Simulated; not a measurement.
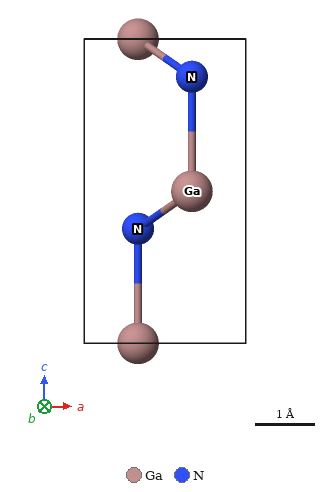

*The input geometry (ball-and-stick view of the cell of the calculation, along the b axis).*

**GaN: single-point calculation**

The run: single-point calculation of GaN (P6₃mc, 4 atoms in the cell). Method and program: DFT PBE, scalar-relativistic, plane waves, PAW, no spin polarisation.

The structure derives from a Materials Project entry.

### What the program printed
```
Engine: dft, aarch64-unknown-linux-gnu
Pseudopotentials: kind: paw
Pseudopotential: Ga, paw, valence charge 13, recommended cutoff 420 eV (normal), Ga.paw
Pseudopotential: N, paw, valence charge 5, recommended cutoff 420 eV (normal), N.paw
Functional definition: PBE
  parameter kappa = 0.804
  parameter beta = 0.06672455060314922
  exchange = pbe_x(kappa = kappa, mu = beta*pi^2/3)
  correlation = pbe_c(beta = beta)
Crystal: 4 atoms, lattice volume = 45.728 Å³
Basis set: ecut = 420 eV, 917 PW (Γ), exchange–correlation on 48×48×72 points (8 copies of the dense FFT grid, shifted against one another)
Bands: 22, of which v1, the nominal top of the filled ones, is band 18 counted from 1 (17 counted from 0)
Symmetry: 12 space group operations
Space group: P63mc (ITA 186), of the structure as read, at distance tolerance 3.6e-5 Å
k-points: 21 of 144 (time reversal used)
Non-local potential: Ga, projectors of the file, l = 0: 2, l = 1: 2, l = 2: 3, l = 3: 1
Non-local potential: N, projectors of the file, l = 0: 2, l = 1: 2, l = 2: 1
PAW form: soft (Blöchl's): semilocal exchange-correlation on the pseudo side does not see the compensation charge
PAW one-centre angular grid: Ga, 590 points (default); XC on 64 Gauss nodes
PAW one-centre angular grid: N, 110 points (default); XC on 64 Gauss nodes
Initial density: superposition of atomic densities (neutral atoms: chi_scale 0, normalization atom), corrected by the library's trained network
Initial wavefunctions: pseudopotential atomic-orbital guess
Functional: x = pbe(κ = 0.804, μ = 0.2195149727645171), c = pbe(β = 0.06672455060314922)
SCF iter   1: F=—  HF=-8335.811847 eV  |F-HF|=—  |Δ(HF+E_count)|=         —  Δρ=7.74e-4  dr2=1.30e-4  ethr=1.77e-3  ⟨swp⟩=4.6  Hψ=1785  notcnv=0
preconditioner: auto → Resta (q_TF=auto, 2.622 Å⁻¹)  ε∞=5.0  [insulator: Δε(μ)=1.893 eV  Ē_g=16.572 eV  σ=0.100 eV  W_gap=1.00  n_scr=22 (ndim 8)  ℏωp=32.9 eV  f_vac=0.009  D(μ)=0.00/eV (n_scr^D=0)  ε∞_Penn≈5.0]
SCF iter   2: F=—  HF=-8335.812453 eV  |F-HF|=—  |Δ(HF+E_count)|=   6.06e-4  Δρ=3.96e-4  dr2=2.67e-5  ethr=3.60e-7  ⟨swp⟩=2.8  Hψ=1040  notcnv=0
SCF iter   3: F=—  HF=-8335.812576 eV  |F-HF|=—  |Δ(HF+E_count)|=   1.23e-4  Δρ=1.82e-4  dr2=7.02e-6  ethr=7.41e-8  ⟨swp⟩=2.0  Hψ=804  notcnv=0
SCF iter   4: F=—  HF=-8335.812602 eV  |F-HF|=—  |Δ(HF+E_count)|=   2.58e-5  Δρ=4.99e-5  dr2=8.87e-7  ethr=1.95e-8  ⟨swp⟩=2.0  Hψ=825  notcnv=0
SCF iter   5: F=—  HF=-8335.812604 eV  |F-HF|=—  |Δ(HF+E_count)|=   2.09e-6  Δρ=1.73e-5  dr2=1.03e-7  ethr=2.46e-9  ⟨swp⟩=2.0  Hψ=823  notcnv=0
SCF iter   6: F=-8335.812604 eV  HF=-8335.812604 eV  |F-HF|=3.15e-10  |Δ(HF+E_count)|=   2.25e-7  Δρ=6.49e-6  dr2=1.68e-8  ethr=2.78e-10  ⟨swp⟩=5.0  Hψ=1922  notcnv=0
SCF 1 converged in 6 iterations: F = -8335.812604 eV  dr2 = 1.68e-8
  greatest PAW one-centre occupation: 0.995 electrons in one spin orbital (limit 2), on the Ga atom at site 0 (counted from 0), in its partial waves of l = 2
```

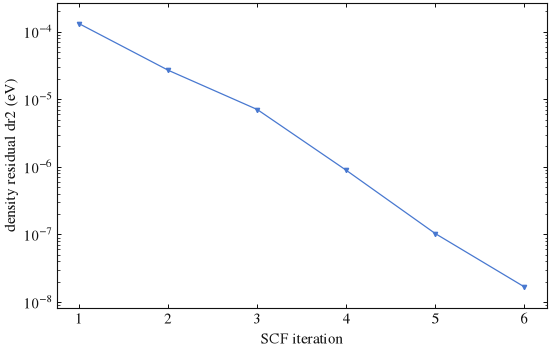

*Convergence of the self-consistent field: density residual dr2 against the SCF iteration.*

The residual falls at every step.

```
SCF converged after 6 iterations
Free energy (F): -8335.812604 eV
Harris-Foulkes:  -8335.812604 eV  (|F-HF|=3.15e-10)
Internal energy: -8335.812604 eV  (E = F + TS)
E sigma→0 (E₀):  -8335.812604 eV
Fermi energy:    10.634633 eV
--- Per-component energies (eV) ---
  E_band       = -10.517768
  E_kinetic    = 494.524072
  E_local      = -3905.812898  (includes V_loc(G=0)·N_el)
  E_nonlocal   = 948.847359
  E_hartree    = 1797.627852
  E_xc         = -257.642025
  E_vxc        = -268.345656  (∫ρ·V_xc dr)
  E_paw        = -4240.852072  (= ΣΔE_a)
  E_vpaw       = -874.986061  (= ΣTr[D̂ρ^β])
  E_aug_tail   = 0.000125  (compensation charges beyond the density's cutoff)
  E_ewald      = -3172.505017
  E_smearing   = -0.000000  (= −TS)
  E_closure    = 0.000000  (closes the sum)
  Σ components = -8335.812604   (vs F -8335.812604, Δ=0.00e0)
--- Forces (eV/Å), atoms counted from 1 ---
  atom   1  Ga     0.00000000     0.00000000     0.00589788
  atom   2  Ga    -0.00000000    -0.00000000     0.00589788
  atom   3  N      0.00000000     0.00000000    -0.00590655
  atom   4  N      0.00000000    -0.00000000    -0.00590655
  max |Σ_I F_I| component: 1.73e-5 eV/Å
--- Stress (GPa, compression-positive) ---
        5.125246       0.000000       0.000000
       -0.000000       5.125246       0.000000
        0.000000       0.000000       5.163894
  P = ⅓ Tr σ = 5.1381 GPa (51.381 kbar)
--- Band table (eV; the first three rows and the last of 21) ---
  k-point 0: bands = ["-6.2851", "-5.3909", "-3.8024", "-3.7877", "-3.7877", "-3.7272", "-3.7272", "-3.5377", "-3.5377", "-3.4406", "-3.4406", "-2.1881", "2.6436", "8.6520", "8.6520", "9.6470", "9.6837", "9.6837", "11.5819", "13.9265", "18.8706", "19.5754"]
  k-point 1: bands = ["-6.1118", "-5.4621", "-3.7840", "-3.7840", "-3.7442", "-3.7409", "-3.7409", "-3.5187", "-3.5187", "-3.4504", "-3.4504", "-2.7317", "3.6873", "8.1462", "8.7970", "8.7970", "9.5262", "9.5262", "12.7847", "14.0331", "18.4789", "19.2169"]
  k-point 2: bands = ["-5.7319", "-5.7319", "-3.7672", "-3.7672", "-3.7672", "-3.7672", "-3.4801", "-3.4801", "-3.4801", "-3.4801", "-3.4459", "-3.4459", "5.8452", "5.8452", "9.1554", "9.1554", "9.1554", "9.1554", "13.9203", "13.9203", "18.1498", "18.1498"]
  k-point 20: bands = ["-5.2231", "-5.2231", "-3.6691", "-3.6691", "-3.6532", "-3.6532", "-3.5169", "-3.5169", "-3.4933", "-3.4933", "-1.7461", "-1.7461", "3.5315", "3.5315", "5.5024", "5.5024", "8.2148", "8.2148", "16.0896", "16.0896", "17.0076", "17.0076"]
```

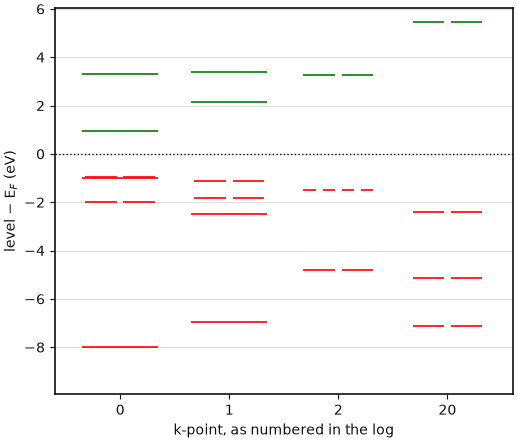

*Kohn–Sham levels near the Fermi level (dotted) at the few k-points that the log prints; levels within 0.02 eV of each other stand side by side.*

Among these points the highest filled and lowest empty levels are 1.90 eV apart, which is the gap on the mesh.

This output came from the following input.

### Input
```yaml
crystal:
  lattice:
    - [3.1889304, 0.0, 0.0]
    - [-1.5944652, 2.76169474, 0.0]
    - [0.0, 0.0, 5.19235725]
  atoms:
    - { symbol: Ga, position: [0.66666667, 0.33333333, 0.49908371] }
    - { symbol: Ga, position: [0.33333333, 0.66666667, 0.99908371] }
    - { symbol: "N", position: [0.66666667, 0.33333333, 0.87591629] }
    - { symbol: "N", position: [0.33333333, 0.66666667, 0.37591629] }
basis:
  ecutwfc: 420
kpoints:
  mp_grid: { grid: [6, 6, 4] }
hamiltonian:
  xc: pbe
scf:
  occupations: { method: gaussian, width: 0.1 }
output:
  forces: true
  stress: true
  eigenvalues: true
```

Run as:
```bash
dft run input.yaml --threads 4 --pin off --max-ram 8192MiB --backend cpu --events-out ev --progress --plain --runs-dir out
```

### Summary

```tsv
quantity	value
outcome	converged
space group (tolerance 0.01 Å)	P6₃mc (186)
electrons treated	36
free energy	−8335.8126 eV
Fermi energy	10.635 eV
gap on the k-point mesh	1.90 eV
pressure	5.14 GPa
largest force (length of the vector)	0.006 eV/Å
hardware	4 threads of Arm Neoverse N1, 80 GiB of memory available, shared host
wall time	1 s (CPU time 3.2 s)
peak memory	0.32 GiB
```

### Remarks

The cell is under a pressure of 5.1 GPa at this level, so it is not at its equilibrium volume.
